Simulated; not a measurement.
# Cs: structure types compared, part 3 of 3

2 trial structures of Cs are relaxed, then compared.

DFT PBEsol, scalar-relativistic, plane waves, PAW. Earlier steps stand in the parts before.

## (8) Relaxing again on a mesh for the new cell (candidate B)

input.yaml reads:

```yaml
crystal:
  lattice:
    - [2.7092665203, 1.5641957548, 8.6406873419]
    - [-2.7092665203, 1.5641957548, 8.6406873419]
    - [0.0, -3.1283915096, 8.640687342]
  atoms:
    - { symbol: Cs, position: [0.2499894229, 0.2499894229, 0.2499894229] }
    - { symbol: Cs, position: [0.7500105771, 0.7500105771, 0.7500105771] }
basis:
  ecutwfc: 420
kpoints:
  mp_grid: { grid: [12, 12, 12] }
hamiltonian:
  xc: pbesol
scf:
  occupations: { method: gaussian, width: 0.1 }
output:
  forces: true
  stress: true
  eigenvalues: true
relax:
  adjacent_minimum: "off"
  f_tol: 0.01
  max_steps: 80
  cell: { stress_tol: 0.05 }
```

Output:

```text
Warning: RAYON_NUM_THREADS=1 ignored (pool sized by the plan → 1); use --threads N
basis.fft_grid_basis auto: the FFT boxes are laid along the combinations [[1, 0, -1], [0, 1, -1], [0, 0, 1]] of the cell's own vectors, 5.419, 5.419 and 9.190 Å long. The dense box has 40×40×64 points. Along the cell's own vectors, as sized, it would have 64×64×64, 2.56 times as many. Of the 12 symmetry operations that the crystal satisfies within crystal.symmetry.tolerance (time reversal apart; of a slab, those that keep its plane) the dense box along the cell's own vectors carries 12, and the one as laid loses 8 of those. basis.fft_grid_basis: typed keeps the cell's own vectors: state it where this run's energies or levels are differenced outside the engine with another run's, or held beside a run that keeps those vectors.
Engine: dft, x86_64-unknown-linux-gnu
Pseudopotentials: kind: paw
Pseudopotential: Cs, paw, valence charge 9, recommended cutoff 420 eV (normal), Cs.paw
Functional definition: PBEsol
  exchange = pbesol_x
  correlation = pbesol_c
Crystal: 2 atoms, lattice volume = 219.706 Å³
Basis set: ecut = 420 eV, 4241 PW (Γ), FFT grids on a1−a3, a2−a3, a3, exchange–correlation on 80×80×128 points (8 copies of the dense FFT grid, shifted against one another)
Bands: 13, of which v1, the nominal top of the filled ones, is band 9 counted from 1 (8 counted from 0)
Symmetry: 12 space group operations
Space group: R-3m (ITA 166), of the structure as read, at distance tolerance 6.0e-5 Å
k-points: 189 of 1728
Non-local potential: Cs, projectors of the file, l = 0: 3, l = 1: 2, l = 2: 2, l = 3: 2
PAW form: soft (Blöchl's): semilocal exchange-correlation on the pseudo side does not see the compensation charge
PAW frozen core: Cs, regenerated for the run's functional, and the local potential with it (the file was generated under x = pbe(κ = 0.804, μ = 0.2195149727645171), c = pbe(β = 0.06672455060314922))
PAW one-centre angular grid: Cs, 194 points (default); XC on 64 Gauss nodes
Initial density: superposition of atomic densities (neutral atoms: chi_scale 0, normalization atom), corrected by the library's trained network
Initial wavefunctions: pseudopotential atomic-orbital guess
Functional: x = pbesol(κ = 0.804, μ = 0.12345679012345678), c = pbesol(β = 0.046)
SCF iter   1: F=—  HF=-11171.594739 eV  |F-HF|=—  |Δ(HF+E_count)|=         —  Δρ=4.83e-4  dr2=3.34e-4  ethr=1.77e-3  ⟨swp⟩=6.4  Hψ=16045  notcnv=0
preconditioner: auto → Kerker (q_TF=auto, 1.798 Å⁻¹)  [metal: Δε(μ)=0.005 eV  Ē_g=1.668 eV  σ=0.100 eV  W_gap=0.03  n_scr=22 (ndim 8)  ℏωp=3.5 eV  f_vac=0.000  D(μ)=2.46/eV (n_scr^D=14)]
SCF iter   2: F=—  HF=-11171.595136 eV  |F-HF|=—  |Δ(HF+E_count)|=   3.97e-4  Δρ=3.16e-4  dr2=1.59e-4  ethr=1.86e-6  ⟨swp⟩=2.7  Hψ=5926  notcnv=0
SCF iter   3: F=—  HF=-11171.595341 eV  |F-HF|=—  |Δ(HF+E_count)|=   2.05e-4  Δρ=7.85e-5  dr2=2.26e-5  ethr=8.84e-7  ⟨swp⟩=2.0  Hψ=4179  notcnv=0
SCF iter   4: F=—  HF=-11171.595367 eV  |F-HF|=—  |Δ(HF+E_count)|=   2.60e-5  Δρ=3.26e-5  dr2=7.38e-6  ethr=1.26e-7  ⟨swp⟩=2.0  Hψ=4182  notcnv=0
SCF iter   5: F=—  HF=-11171.595370 eV  |F-HF|=—  |Δ(HF+E_count)|=   2.83e-6  Δρ=1.63e-5  dr2=6.72e-7  ethr=4.10e-8  ⟨swp⟩=1.8  Hψ=2668  notcnv=0
SCF iter   6: F=-11171.595370 eV  HF=-11171.595370 eV  |F-HF|=8.48e-9  |Δ(HF+E_count)|=   1.21e-7  Δρ=5.98e-6  dr2=7.28e-8  ethr=5.56e-10  ⟨swp⟩=4.1  Hψ=13875  notcnv=0
SCF 1 converged in 6 iterations: F = -11171.595370 eV  dr2 = 7.28e-8
relax step   1: F+E_penalty+E_count = -11171.59536999 eV  Δ(F+E_penalty+E_count) = +0.000e0 eV  max|allowed force component| = 1.940e-4 eV/Å  Δτ_max = 0.0000 Å  P = -0.012 GPa  Ω = 219.706 Å³  (6 SCF iters, dr2 threshold 1.00e-7 eV, accepted)
Initial density: handed on by an earlier stage of this run
Initial wavefunctions: pseudopotential atomic-orbital guess (no wavefunctions were taken with the density)
iter 1 solved again at ethr=5.26e-8 eV; its pass at ethr=3.10e-3 eV (dr2=9.46e-6 eV) is discarded
SCF iter   1: F=—  HF=-11171.595348 eV  |F-HF|=—  |Δ(HF+E_count)|=         —  Δρ=5.93e-6  dr2=7.45e-8  ethr=5.26e-8  ⟨swp⟩=4.2  Hψ=25106  notcnv=0
preconditioner: auto → Kerker (q_TF=auto, 1.798 Å⁻¹)  [metal: Δε(μ)=0.004 eV  Ē_g=1.668 eV  σ=0.100 eV  W_gap=0.02  n_scr=22 (ndim 8)  ℏωp=3.5 eV  f_vac=0.000  D(μ)=2.46/eV (n_scr^D=8)]
SCF iter   2: F=—  HF=-11171.595370 eV  |F-HF|=—  |Δ(HF+E_count)|=   2.21e-5  Δρ=3.32e-6  dr2=3.28e-8  ethr=4.14e-10  ⟨swp⟩=2.2  Hψ=3910  notcnv=0
SCF iter   3: F=—  HF=-11171.595370 eV  |F-HF|=—  |Δ(HF+E_count)|=   6.31e-9  Δρ=8.28e-7  dr2=3.44e-9  ethr=1.82e-10  ⟨swp⟩=2.9  Hψ=4612  notcnv=0
SCF iter   4: F=—  HF=-11171.595370 eV  |F-HF|=—  |Δ(HF+E_count)|=  5.28e-10  Δρ=1.79e-7  dr2=2.04e-10  ethr=1.91e-11  ⟨swp⟩=2.0  Hψ=3856  notcnv=0
SCF iter   5: F=—  HF=-11171.595370 eV  |F-HF|=—  |Δ(HF+E_count)|=  6.91e-11  Δρ=6.67e-8  dr2=2.59e-11  ethr=1.14e-12  ⟨swp⟩=2.2  Hψ=3572  notcnv=0
SCF iter   6: F=-11171.595370 eV  HF=-11171.595370 eV  |F-HF|=0.00e0  |Δ(HF+E_count)|=  1.46e-11  Δρ=1.70e-8  dr2=1.22e-12  ethr=1.00e-12  ⟨swp⟩=6.3  Hψ=11843  notcnv=0
SCF 2 converged in 6 iterations: F = -11171.595370 eV  dr2 = 1.22e-12
relax step   2: F+E_penalty+E_count = -11171.59537001 eV  Δ(F+E_penalty+E_count) = -1.937e-8 eV  max|allowed force component| = 1.937e-4 eV/Å  Δτ_max = 0.0000 Å  P = -0.012 GPa  Ω = 219.706 Å³  stress off target by 2.91e-2 GPa  SCF on the basis re-selected at this cell (its energy is not comparable with the rows above)  (6 SCF iters)
basis re-selected at this cell: Δ(F+E_penalty+E_count) = -1.937e-8 eV, ΔP = -0.000 GPa vs the last step (what re-selecting the basis moved, of the pressure what is left beyond the Pulay correction that the steps carried, after the strain that the cell walked since its last selection, with what the two solves' SCF thresholds leave and, on support functions, any second-order correction that the steps lacked; it is no measure of the basis error at this ecutwfc). This SCF's stress stands 2.91e-2 GPa from its target on what of the cell is left free (relax.cell.stress_tol is 5.00e-2 GPa) and its largest allowed force component is 1.94e-4 eV/Å (relax.f_tol is 1.00e-2 eV/Å): within both
SCF converged after 6 iterations
Free energy (F): -11171.595370 eV
Harris-Foulkes:  -11171.595370 eV  (|F-HF|=0.00e0)
Internal energy: -11171.583079 eV  (E = F + TS)
E sigma→0 (E₀):  -11171.589225 eV
Entropy (-TS):   -0.012291 eV (-6.145 meV/atom)
Fermi energy:    2.340182 eV
--- Per-component energies (eV) ---
  E_band       = -181.409758
  E_kinetic    = 281.889410
  E_local      = -772.853203  (includes V_loc(G=0)·N_el)
  E_nonlocal   = 62.595059
  E_hartree    = 269.590247
  E_xc         = -342.577996
  E_vxc        = -248.514768  (∫ρ·V_xc dr)
  E_paw        = -9967.162725  (= ΣΔE_a)
  E_vpaw       = -43.706757  (= ΣTr[D̂ρ^β])
  E_aug_tail   = -0.000003  (compensation charges beyond the density's cutoff)
  E_ewald      = -703.352188
  E_core_change = 0.288320  (= ΣΔE_core)
  E_smearing   = -0.012291  (= −TS)
  E_closure    = -0.000000  (closes the sum)
  Σ components = -11171.595370   (vs F -11171.595370, Δ=0.00e0)
--- Forces (eV/Å), atoms counted from 1 ---
  atom   1  Cs    -0.00000000     0.00000000     0.00019373
  atom   2  Cs    -0.00000000    -0.00000000    -0.00019373
  max |Σ_I F_I| component: 2.71e-20 eV/Å
--- Stress (GPa, compression-positive) ---
       -0.029051      -0.000000       0.000000
       -0.000000      -0.029051       0.000000
       -0.000000       0.000000       0.021278
  P = ⅓ Tr σ = -0.0123 GPa (-0.123 kbar)
--- Band table (eV; the first three rows and the last of 189) ---
  k-point 0: bands = ["-21.4759", "-21.4674", "-8.3516", "-8.2118", "-8.2118", "-8.1870", "-8.1870", "-8.1820", "0.6114", "2.3347", "3.2183", "4.6350", "4.6350"]
  k-point 1: bands = ["-21.4755", "-21.4673", "-8.3477", "-8.2189", "-8.2132", "-8.1955", "-8.1893", "-8.1839", "0.6805", "2.3993", "3.2121", "4.4932", "4.6489"]
  k-point 2: bands = ["-21.4742", "-21.4669", "-8.3364", "-8.2383", "-8.2183", "-8.2169", "-8.1955", "-8.1897", "0.8820", "2.5778", "3.2105", "4.1797", "4.3663"]
  k-point 188: bands = ["-21.4717", "-21.4717", "-8.2687", "-8.2686", "-8.1995", "-8.1995", "-8.1994", "-8.1994", "1.2719", "1.2721", "4.0300", "4.0309", "4.8910"]
--- Relaxed structure (1 steps of the walk, 1 accepted, 1 SCFs on fresh bases) ---
  F+E_penalty+E_count = -11171.59537001 eV   max|allowed force component| = 1.937e-4 eV/Å   (the final SCF, on the basis selected at the relaxed cell)
  cell:  # Å, volume = 219.7062 Å³
    - [2.7092665202985757, 1.564195754892889, 8.640687341916665]
    - [-2.7092665202985757, 1.564195754892889, 8.640687341916665]
    - [0.0, -3.128391509509578, 8.640687341966666]
  atoms:
    - { symbol: Cs, position: [0.2499894229, 0.2499894229, 0.2499894229] }
    - { symbol: Cs, position: [0.7500105771, 0.7500105771, 0.7500105770999999] }
```

Run time: 35 s. Hardware: 1 thread of an x86-64 CPU, shared host; peak memory 0.84 GiB.

Step by step:

```
step  E - E(step 1) (eV/cell)  largest force component (eV/Å)  pressure (GPa)  volume (Å³)
   1                   0.0000                          0.0002           -0.01       219.71
   2                   0.0000                          0.0002           -0.01       219.71
```

Step 1 is the start. Step 2 repeats the geometry before it on a plane-wave basis chosen anew for that cell, so its energy need not be comparable with the rows above.

|  | before | after | change |
| --- | --- | --- | --- |
| a (Å) | 9.190 | 9.190 | 0.0 % |
| b (Å) | 9.190 | 9.190 | 0.0 % |
| c (Å) | 9.190 | 9.190 | 0.0 % |
| volume (Å³/atom) | 109.85 | 109.85 | 0.0 % |
| shortest distance (Å) | 5.334 | 5.334 | 0.0 % |
| space group (0.01 Å) | R-3m | R-3m | same |

The run keeps the 12 symmetry operations of the start, so it could not have lowered the symmetry.

## (9) Ranking

The summary covers parts 1 to 3.

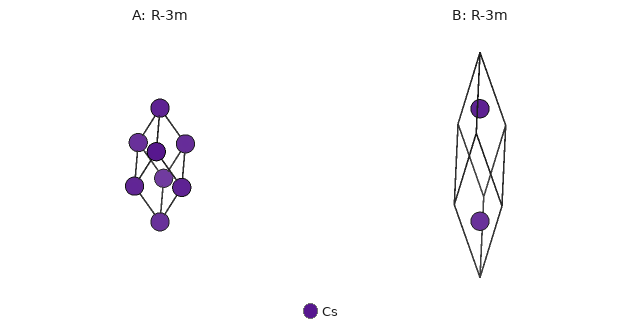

The relaxed structures, one cell each, at one scale.

Rows marked E are candidates relaxed earlier by the same steps.

```
candidate                                                                start  space group at the end  atoms  volume (Å³/atom)  energy above the lowest (meV/atom)  gap on the mesh (eV)
        B                               grey arsenic (A7) type (R-3m, No. 166)                    R-3m      2            109.85                                 0.0                  0.00
        A                                   alpha-mercury type (R-3m, No. 166)                    R-3m      1            109.02                                 0.1                  0.00
       E1  structure listed in a database for this formula (P4_2/mbc, No. 135)                P4_2/mbc      8            109.03                                 0.4                  0.00
       E2     structure listed in a database for this formula (Pm-3n, No. 223)                   Pm-3n      8            110.45                                 7.3                  0.00
```

In words: B and A end within 0.1 meV/atom of each other in the same space group, most likely the same structure. The ranking holds among these candidates alone.
